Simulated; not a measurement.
# Electron bands of CsSnBr₃ under strain

CsSnBr₃ (space group Pm3̄m, No. 221); a = 5.839 Å. Computed with PBEsol (a plane-wave cutoff of 420 eV and 4 × 4 × 4 k-points). Changes of the cell edges count from the unstrained cell. Each panel has its zero at its own valence-band top.

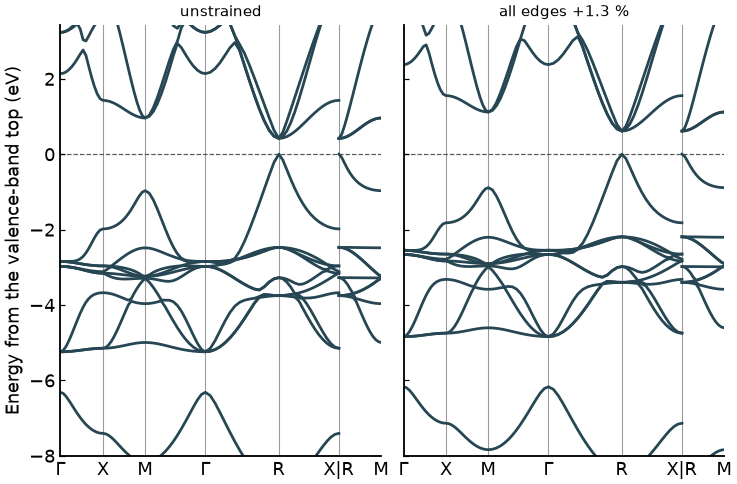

| cell | gap on the path (eV) | smallest vertical gap (eV) | valence top | conduction bottom |
| --- | --- | --- | --- | --- |
| unstrained | 0.42 | 0.42 | R | R |
| all edges +1.3 % | 0.61 | 0.61 | R | R |

The gap on this path is largest at all edges +1.3 %, 0.61 eV, and smallest in the unstrained cell, 0.42 eV. Spin–orbit coupling is left out; with Sn in the crystal it would split and shift some of these bands, gaps included.

Run times and hardware (SCF, bands and DOS, PBEsol, CsSnBr3, 5 atoms, k-mesh 4×4×4, cutoff 420 eV, dense mesh 8×8×8): 2 runs, 5.1 s each, on 4 threads of Intel Xeon Platinum 8581C at 2.30GHz (Emerald Rapids), shared host.
